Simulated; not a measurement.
Field-gradient calculation of MgFe2Mo2Cl2O8 (part 1 of 2)

MgFe2Mo2Cl2O8 (P1, 15 atoms in the cell), computed with DFT, PBE, plane-wave PAW, default files, scalar-relativistic, spin-polarised.

The structure derives from a Materials Project entry. Figures and captions count atoms from 1; the log counts them from 0 in places.

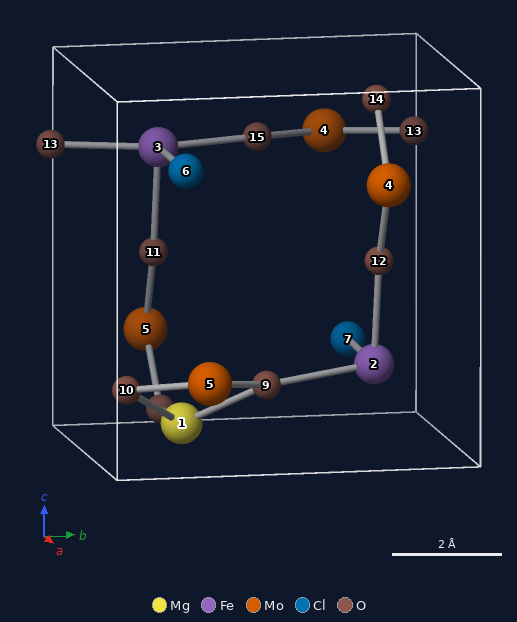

*The input geometry (ball-and-stick view of the cell of the calculation, seen slightly off an axis; atoms are numbered from 1 in the order of the input). An atom can appear more than once, as a periodic image.*

## The input
```yaml
crystal:
  lattice:
    - [5.8190515023, 0.0, 0.0]
    - [0.0063403137, 6.8374708749, 0.0]
    - [0.031935889, 0.0032391988, 7.0903926685]
  atoms:
    - { symbol: Mg, position: [0.592347, 0.249838, 0.082903] }
    - { symbol: Fe, position: [0.757326, 0.750049, 0.245513], spin: 4.0 }
    - { symbol: Fe, position: [0.224424, 0.249796, 0.759252], spin: 4.0 }
    - { symbol: Mo, position: [0.982793, 0.749948, 0.750622] }
    - { symbol: Mo, position: [0.032384, 0.249727, 0.250719] }
    - { symbol: Cl, position: [0.652659, 0.249893, 0.758127] }
    - { symbol: Cl, position: [0.34266, 0.751482, 0.251974] }
    - { symbol: O, position: [0.259633, 0.250425, 0.072587] }
    - { symbol: O, position: [0.822541, 0.44243, 0.210539] }
    - { symbol: O, position: [0.822857, 0.057195, 0.210265] }
    - { symbol: O, position: [0.157235, 0.249347, 0.473047] }
    - { symbol: O, position: [0.83178, 0.75025, 0.529396] }
    - { symbol: O, position: [0.157723, 0.965707, 0.767312] }
    - { symbol: O, position: [0.793012, 0.749837, 0.950635] }
    - { symbol: O, position: [0.158127, 0.534077, 0.767108] }
magnetization:
  spin_polarized: true
kpoints:
  mp_grid: { grid: [4, 4, 4] }
scf:
  occupations: { method: fermi_dirac, width: 0.02 }
hamiltonian:
  xc: pbe
  pseudopotentials: { kind: paw }
output:
  forces: true
  stress: true
  populations: true
  efg:
    quadrupole_moments_barn: { Mg: 0.1994, Fe: 0.16, Mo: -0.022, Cl: -0.08112, O: -0.02558 }
    contact_densities: true
```

Machine: 1 thread of Arm Neoverse V2, 24 GiB of memory available, shared host.

Launch command:
```bash
dft run input.yaml --threads 1 --pin off --max-ram 3072MiB --backend cpu --events-out ev --progress --plain --runs-dir out
```

## Log
```
Mo: output.efg is read without spin–orbit coupling, which moves field gradients at and beside such atoms by some per cent and up to a factor of two; PAW files take it under magnetization.noncollinear and magnetization.spin_orbit
Engine: dft, aarch64-unknown-linux-gnu
Pseudopotentials: kind: paw
Pseudopotential: Mg, paw, valence charge 10, recommended cutoff 420 eV (normal), Mg.paw
Pseudopotential: Fe, paw, valence charge 16, recommended cutoff 420 eV (normal), Fe.paw
Pseudopotential: Mo, paw, valence charge 14, recommended cutoff 420 eV (normal), Mo.paw
Pseudopotential: Cl, paw, valence charge 7, recommended cutoff 420 eV (normal), Cl.paw
Pseudopotential: O, paw, valence charge 6, recommended cutoff 420 eV (normal), O.paw
Functional definition: PBE
  parameter kappa = 0.804
  parameter beta = 0.06672455060314922
  exchange = pbe_x(kappa = kappa, mu = beta*pi^2/3)
  correlation = pbe_c(beta = beta)
Crystal: 15 atoms, lattice volume = 282.110 Å³
Basis set: ecut = 420 eV, 5531 PW (Γ), exchange–correlation on 80×96×96 points (8 copies of the dense FFT grid, shifted against one another)
Bands: 85, of which v1, the nominal top of the filled ones, is band 66 counted from 1 (65 counted from 0)
Symmetry: 1 space group operations
Space group: P1 (ITA 1), of the structure as read, at distance tolerance 6.6e-5 Å
Magnetic group: BNS 1.1 (UNI 1), of the structure as read, at distance tolerance 6.6e-5 Å
k-points: 36 of 64 (time reversal used)
Non-local potential: Mg, projectors of the file, l = 0: 3, l = 1: 2, l = 2: 1
Non-local potential: Fe, projectors of the file, l = 0: 3, l = 1: 2, l = 2: 3, l = 3: 1
Non-local potential: Mo, projectors of the file, l = 0: 3, l = 1: 2, l = 2: 2, l = 3: 1
Non-local potential: Cl, projectors of the file, l = 0: 2, l = 1: 2, l = 2: 2
Non-local potential: O, projectors of the file, l = 0: 2, l = 1: 2, l = 2: 1
PAW form: soft (Blöchl's): semilocal exchange-correlation on the pseudo side does not see the compensation charge
PAW one-centre angular grid: Mg, 110 points (default); XC on 64 Gauss nodes
PAW one-centre angular grid: Fe, 590 points (default); XC on 64 Gauss nodes
PAW one-centre angular grid: Mo, 590 points (default); XC on 64 Gauss nodes
PAW one-centre angular grid: Cl, 110 points (default); XC on 64 Gauss nodes
PAW one-centre angular grid: O, 110 points (default); XC on 64 Gauss nodes
Initial density: superposition of atomic densities (chi_scale 0.1, normalization cell, long waves kept (reshape's long-wave potential 0.23 eV rms))
Starting moments: Σ|m| = 8 μB on 2 of 15 sites
Initial wavefunctions: pseudopotential atomic-orbital guess
Functional: x = pbe(κ = 0.804, μ = 0.2195149727645171), c = pbe(β = 0.06672455060314922)
SCF iter   1: F=—  HF=-27509.595616 eV  |F-HF|=—  |Δ(HF+E_count)|=         —  Δρ=7.35e-2 (↑6.08e-2 ↓7.35e-2)  dr2=6.96e1  dr2_m=7.95e-1  M=8.000 μB ∫|m|=8.001 μB  β_m=0.30  ethr=3.10e-3  ⟨swp⟩=6.1  Hψ=23153  notcnv=0  defer=7
Mixer restart at iter 1: flushing history
preconditioner: auto → Kerker (q_TF=auto, 2.404 Å⁻¹)  [metal: Δε(μ)=0.003 eV  Ē_g=10.863 eV  σ=0.020 eV  W_gap=0.03  n_scr=72 (ndim 8)  ℏωp=21.2 eV  f_vac=0.132  D(μ)=19.90/eV (n_scr^D=220)]
spin=Collinear: Kerker preconditioning applied to the charge; magnetization (m = ρ↑ − ρ↓) channel mixes plain (no charge-response kernel on spin).
SCF iter   2: F=—  HF=-27502.638656 eV  |F-HF|=—  |Δ(HF+E_count)|=    6.96e0  Δρ=3.32e-2 (↑2.71e-2 ↓3.32e-2)  dr2=1.79e1  dr2_m=2.13e-1  M=8.000 μB ∫|m|=8.014 μB  β_m=0.40  ethr=3.10e-3  ⟨swp⟩=3.0  Hψ=12885  notcnv=0  defer=790
SCF iter   3: F=—  HF=-27500.498701 eV  |F-HF|=—  |Δ(HF+E_count)|=    2.14e0  Δρ=1.60e-2 (↑1.25e-2 ↓1.60e-2)  dr2=2.67e0  dr2_m=5.44e-2  M=8.000 μB ∫|m|=8.108 μB  β_m=0.54  ethr=3.10e-3  ⟨swp⟩=3.0  Hψ=10697  notcnv=0  defer=751
SCF iter   4: F=—  HF=-27500.169734 eV  |F-HF|=—  |Δ(HF+E_count)|=   3.29e-1  Δρ=1.16e-2 (↑7.75e-3 ↓1.16e-2)  dr2=1.18e0  dr2_m=3.49e-2  M=8.000 μB ∫|m|=8.237 μB  β_m=0.53  ethr=2.02e-3  ⟨swp⟩=3.4  Hψ=10395  notcnv=0  defer=707
SCF iter   5: F=—  HF=-27500.109867 eV  |F-HF|=—  |Δ(HF+E_count)|=   5.99e-2  Δρ=6.41e-3 (↑2.72e-3 ↓6.41e-3)  dr2=2.63e-1  dr2_m=2.43e-2  M=8.000 μB ∫|m|=8.312 μB  β_m=0.76  ethr=8.93e-4  ⟨swp⟩=2.3  Hψ=8413  notcnv=0  defer=694
SCF iter   6: F=—  HF=-27500.158963 eV  |F-HF|=—  |Δ(HF+E_count)|=         —  Δρ=2.40e-3 (↑1.94e-3 ↓2.40e-3)  dr2=6.96e-2  dr2_m=1.33e-3  M=8.000 μB ∫|m|=8.364 μB  β_m=0.76  ethr=1.99e-4  ⟨swp⟩=2.2  Hψ=9001  notcnv=0  defer=694
Mixer restart at iter 6: flushing history
SCF iter   7: F=—  HF=-27500.166200 eV  |F-HF|=—  |Δ(HF+E_count)|=   7.24e-3  Δρ=2.25e-3 (↑2.03e-3 ↓2.25e-3)  dr2=6.64e-2  dr2_m=5.97e-4  M=8.000 μB ∫|m|=8.338 μB  β_m=0.66  ethr=5.27e-5  ⟨swp⟩=2.3  Hψ=11047  notcnv=0  defer=732
SCF iter   8: F=—  HF=-27500.162667 eV  |F-HF|=—  |Δ(HF+E_count)|=   3.53e-3  Δρ=8.66e-4 (↑6.94e-4 ↓8.66e-4)  dr2=1.91e-2  dr2_m=2.09e-4  M=8.000 μB ∫|m|=8.350 μB  β_m=0.63  ethr=5.03e-5  ⟨swp⟩=2.1  Hψ=9266  notcnv=0  defer=729
SCF iter   9: F=—  HF=-27500.166171 eV  |F-HF|=—  |Δ(HF+E_count)|=   3.50e-3  Δρ=6.75e-4 (↑4.64e-4 ↓6.75e-4)  dr2=6.80e-3  dr2_m=1.59e-4  M=8.000 μB ∫|m|=8.343 μB  β_m=0.74  ethr=1.45e-5  ⟨swp⟩=2.0  Hψ=9286  notcnv=0  defer=729
SCF iter  10: F=—  HF=-27500.166831 eV  |F-HF|=—  |Δ(HF+E_count)|=   6.60e-4  Δρ=8.57e-4 (↑4.62e-4 ↓8.57e-4)  dr2=3.71e-3  dr2_m=2.63e-4  M=8.000 μB ∫|m|=8.349 μB  β_m=0.74  ethr=5.15e-6  ⟨swp⟩=2.0  Hψ=11332  notcnv=0  defer=729
SCF iter  11: F=—  HF=-27500.167144 eV  |F-HF|=—  |Δ(HF+E_count)|=         —  Δρ=5.38e-4 (↑1.43e-4 ↓5.38e-4)  dr2=8.07e-4  dr2_m=1.75e-4  M=8.000 μB ∫|m|=8.348 μB  β_m=0.74  ethr=2.81e-6  ⟨swp⟩=2.0  Hψ=10944  notcnv=0  defer=729
Mixer restart at iter 11: flushing history
SCF iter  12: F=—  HF=-27500.167396 eV  |F-HF|=—  |Δ(HF+E_count)|=   2.52e-4  Δρ=4.46e-4 (↑1.30e-4 ↓4.46e-4)  dr2=5.45e-4  dr2_m=1.24e-4  M=8.000 μB ∫|m|=8.347 μB  β_m=0.87  ethr=6.11e-7  ⟨swp⟩=2.0  Hψ=9860  notcnv=0  defer=729
SCF iter  13: F=—  HF=-27500.167601 eV  |F-HF|=—  |Δ(HF+E_count)|=   2.04e-4  Δρ=4.68e-4 (↑1.40e-4 ↓4.68e-4)  dr2=4.98e-4  dr2_m=1.27e-4  M=8.000 μB ∫|m|=8.347 μB  β_m=0.33  ethr=4.13e-7  ⟨swp⟩=2.1  Hψ=10414  notcnv=0  defer=729
SCF iter  14: F=—  HF=-27500.167710 eV  |F-HF|=—  |Δ(HF+E_count)|=   1.09e-4  Δρ=4.01e-4 (↑5.06e-5 ↓4.01e-4)  dr2=2.35e-4  dr2_m=1.05e-4  M=8.000 μB ∫|m|=8.346 μB  β_m=0.17  ethr=3.77e-7  ⟨swp⟩=2.2  Hψ=9604  notcnv=0  defer=729
SCF iter  15: F=—  HF=-27500.167844 eV  |F-HF|=—  |Δ(HF+E_count)|=   1.34e-4  Δρ=3.77e-4 (↑3.85e-5 ↓3.77e-4)  dr2=1.94e-4  dr2_m=9.10e-5  M=8.000 μB ∫|m|=8.344 μB  β_m=0.22  ethr=1.78e-7  ⟨swp⟩=2.0  Hψ=8956  notcnv=0  defer=729
SCF iter  16: F=—  HF=-27500.168077 eV  |F-HF|=—  |Δ(HF+E_count)|=   2.33e-4  Δρ=3.25e-4 (↑5.32e-5 ↓3.25e-4)  dr2=1.25e-4  dr2_m=6.69e-5  M=8.000 μB ∫|m|=8.343 μB  β_m=0.57  ethr=1.47e-7  ⟨swp⟩=2.0  Hψ=10940  notcnv=0  defer=729
SCF iter  17: F=—  HF=-27500.168477 eV  |F-HF|=—  |Δ(HF+E_count)|=   4.01e-4  Δρ=1.63e-4 (↑3.43e-5 ↓1.63e-4)  dr2=5.53e-5  dr2_m=1.71e-5  M=8.000 μB ∫|m|=8.337 μB  β_m=0.92  ethr=9.48e-8  ⟨swp⟩=2.5  Hψ=13540  notcnv=0  defer=729
SCF iter  18: F=—  HF=-27500.168635 eV  |F-HF|=—  |Δ(HF+E_count)|=   1.58e-4  Δρ=1.15e-4 (↑3.79e-5 ↓1.15e-4)  dr2=4.59e-5  dr2_m=7.50e-6  M=8.000 μB ∫|m|=8.336 μB  β_m=0.96  ethr=4.19e-8  ⟨swp⟩=2.0  Hψ=11100  notcnv=0  defer=729
SCF iter  19: F=—  HF=-27500.168656 eV  |F-HF|=—  |Δ(HF+E_count)|=   2.05e-5  Δρ=1.14e-4 (↑6.44e-5 ↓1.14e-4)  dr2=7.49e-5  dr2_m=4.37e-6  M=8.000 μB ∫|m|=8.336 μB  β_m=0.92  ethr=3.48e-8  ⟨swp⟩=2.0  Hψ=10915  notcnv=0  defer=729
SCF iter  20: F=—  HF=-27500.168657 eV  |F-HF|=—  |Δ(HF+E_count)|=         —  Δρ=2.96e-5 (↑2.00e-5 ↓2.96e-5)  dr2=1.07e-5  dr2_m=4.04e-7  M=8.000 μB ∫|m|=8.336 μB  β_m=0.92  ethr=3.48e-8  ⟨swp⟩=2.0  Hψ=10916  notcnv=0  defer=729
Mixer restart at iter 20: flushing history
SCF iter  21: F=—  HF=-27500.168657 eV  |F-HF|=—  |Δ(HF+E_count)|=   3.56e-7  Δρ=4.40e-5 (↑2.32e-5 ↓4.40e-5)  dr2=1.32e-5  dr2_m=5.91e-7  M=8.000 μB ∫|m|=8.337 μB  β_m=0.79  ethr=8.10e-9  ⟨swp⟩=2.0  Hψ=10923  notcnv=0  defer=729
SCF iter  22: F=—  HF=-27500.168657 eV  |F-HF|=—  |Δ(HF+E_count)|=   6.34e-7  Δρ=2.01e-5 (↑1.19e-5 ↓2.01e-5)  dr2=4.39e-6  dr2_m=2.24e-7  M=8.000 μB ∫|m|=8.337 μB  β_m=0.90  ethr=8.10e-9  ⟨swp⟩=2.0  Hψ=10850  notcnv=0  defer=729
SCF iter  23: F=—  HF=-27511.972695 eV  |F-HF|=—  |Δ(HF+E_count)|=         —  Δρ=1.73e-1 (↑1.73e-1 ↓1.66e-1)  dr2=1.15e-1  dr2_m=7.40e1  M=0.184 μB ∫|m|=7.866 μB  β_m=1.00  ethr=3.33e-9  ⟨swp⟩=2.0  Hψ=10868  notcnv=0  defer=729
Mixer restart at iter 23: flushing history
SCF iter  24: F=—  HF=-27500.363803 eV  |F-HF|=—  |Δ(HF+E_count)|=    1.16e1  Δρ=2.00e-2 (↑2.75e-3 ↓2.00e-2)  dr2=1.06e0  dr2_m=2.12e-1  M=0.302 μB ∫|m|=7.919 μB  β_m=0.90  ethr=3.79e-5  ⟨swp⟩=4.5  Hψ=16892  notcnv=0  defer=727
SCF iter  25: F=—  HF=-27500.470623 eV  |F-HF|=—  |Δ(HF+E_count)|=   1.07e-1  Δρ=2.16e-2 (↑2.16e-2 ↓1.52e-2)  dr2=2.73e0  dr2_m=7.69e-2  M=-0.112 μB ∫|m|=8.076 μB  β_m=0.67  ethr=3.79e-5  ⟨swp⟩=5.1  Hψ=21128  notcnv=0  defer=699
SCF iter  26: F=—  HF=-27500.141229 eV  |F-HF|=—  |Δ(HF+E_count)|=   3.29e-1  Δρ=6.57e-3 (↑6.57e-3 ↓2.81e-3)  dr2=1.51e-1  dr2_m=2.52e-2  M=0.011 μB ∫|m|=8.000 μB  β_m=0.83  ethr=3.79e-5  ⟨swp⟩=4.4  Hψ=14202  notcnv=0  defer=707
SCF iter  27: F=—  HF=-27500.145460 eV  |F-HF|=—  |Δ(HF+E_count)|=   4.23e-3  Δρ=2.23e-3 (↑2.23e-3 ↓1.81e-3)  dr2=5.58e-2  dr2_m=1.38e-3  M=0.005 μB ∫|m|=7.983 μB  β_m=0.77  ethr=3.79e-5  ⟨swp⟩=2.9  Hψ=12360  notcnv=0  defer=707
SCF iter  28: F=—  HF=-27500.141043 eV  |F-HF|=—  |Δ(HF+E_count)|=   4.42e-3  Δρ=1.19e-3 (↑1.09e-3 ↓1.19e-3)  dr2=1.45e-2  dr2_m=3.12e-4  M=0.015 μB ∫|m|=7.981 μB  β_m=0.64  ethr=3.79e-5  ⟨swp⟩=3.1  Hψ=10742  notcnv=0  defer=689
SCF iter  29: F=—  HF=-27500.138825 eV  |F-HF|=—  |Δ(HF+E_count)|=   2.22e-3  Δρ=4.24e-4 (↑3.14e-4 ↓4.24e-4)  dr2=2.36e-3  dr2_m=1.46e-4  M=0.021 μB ∫|m|=7.981 μB  β_m=0.82  ethr=1.10e-5  ⟨swp⟩=2.0  Hψ=10023  notcnv=0  defer=689
SCF iter  30: F=—  HF=-27500.138953 eV  |F-HF|=—  |Δ(HF+E_count)|=         —  Δρ=3.56e-4 (↑3.56e-4 ↓3.26e-4)  dr2=1.16e-3  dr2_m=4.85e-5  M=0.032 μB ∫|m|=7.978 μB  ethr=1.79e-6  ⟨swp⟩=2.0  Hψ=11454  notcnv=0  defer=686
Mixer restart at iter 30: flushing history
SCF iter  31: F=—  HF=-27500.168657 eV  |F-HF|=—  |Δ(HF+E_count)|=         —  Δρ=1.93e-5 (↑1.45e-5 ↓1.93e-5)  dr2=2.49e-6  dr2_m=1.68e-7  M=8.000 μB ∫|m|=8.337 μB  β_m=0.82  ethr=3.33e-9  ⟨swp⟩=4.4  Hψ=11979  notcnv=0  defer=674
SCF iter  32: F=—  HF=-27500.168657 eV  |F-HF|=—  |Δ(HF+E_count)|=   1.81e-7  Δρ=1.96e-5 (↑1.37e-5 ↓1.96e-5)  dr2=3.27e-6  dr2_m=7.02e-8  M=8.000 μB ∫|m|=8.337 μB  β_m=0.67  ethr=1.88e-9  ⟨swp⟩=2.5  Hψ=11492  notcnv=0  defer=676
SCF iter  33: F=—  HF=-27500.168656 eV  |F-HF|=—  |Δ(HF+E_count)|=   3.63e-7  Δρ=4.19e-6 (↑3.36e-6 ↓4.19e-6)  dr2=5.10e-7  dr2_m=9.74e-9  M=8.000 μB ∫|m|=8.337 μB  β_m=0.78  ethr=1.88e-9  ⟨swp⟩=2.0  Hψ=10445  notcnv=0  defer=675
SCF iter  34: F=—  HF=-27500.168656 eV  |F-HF|=—  |Δ(HF+E_count)|=   3.45e-8  Δρ=3.94e-6 (↑2.62e-6 ↓3.94e-6)  dr2=3.46e-7  dr2_m=4.19e-9  M=8.000 μB ∫|m|=8.337 μB  β_m=0.85  ethr=3.86e-10  ⟨swp⟩=2.1  Hψ=7060  notcnv=0  defer=675
SCF iter  35: F=—  HF=-27500.168656 eV  |F-HF|=—  |Δ(HF+E_count)|=   1.63e-8  Δρ=4.98e-6 (↑3.58e-6 ↓4.98e-6)  dr2=2.53e-7  dr2_m=3.73e-9  M=8.000 μB ∫|m|=8.337 μB  β_m=0.72  ethr=2.62e-10  ⟨swp⟩=2.0  Hψ=10507  notcnv=0  defer=675
SCF iter  36: F=—  HF=-27500.168656 eV  |F-HF|=—  |Δ(HF+E_count)|=   3.67e-8  Δρ=1.36e-6 (↑8.54e-7 ↓1.36e-6)  dr2=2.70e-8  dr2_m=1.05e-9  M=8.000 μB ∫|m|=8.337 μB  β_m=0.81  ethr=1.91e-10  ⟨swp⟩=2.0  Hψ=10475  notcnv=0  defer=675
SCF iter  37: F=-27500.168656 eV  HF=-27500.168656 eV  |F-HF|=6.32e-9  |Δ(HF+E_count)|=  6.88e-10  Δρ=1.49e-6 (↑7.71e-7 ↓1.49e-6)  dr2=1.18e-8  dr2_m=1.54e-9  M=8.000 μB ∫|m|=8.337 μB  ethr=2.05e-11  ⟨swp⟩=8.3  Hψ=24020  notcnv=0
SCF 1 converged in 37 iterations: F = -27500.168656 eV  dr2 = 1.18e-8
  greatest PAW one-centre occupation: 1.004 electrons in one spin orbital (limit 2), on the Fe atom at site 2 (counted from 0), in its partial waves of l = 1
SCF converged after 37 iterations
Magnetization: 8.0000 μB (70.0000 up, 62.0000 down)
Absolute magnetization: 8.3412 μB (∫|ρ↑−ρ↓|, with the PAW one-centre terms)
Spin contamination: 0.1719 ħ² per cell (⟨S²⟩ above its minimum at these occupations)
```
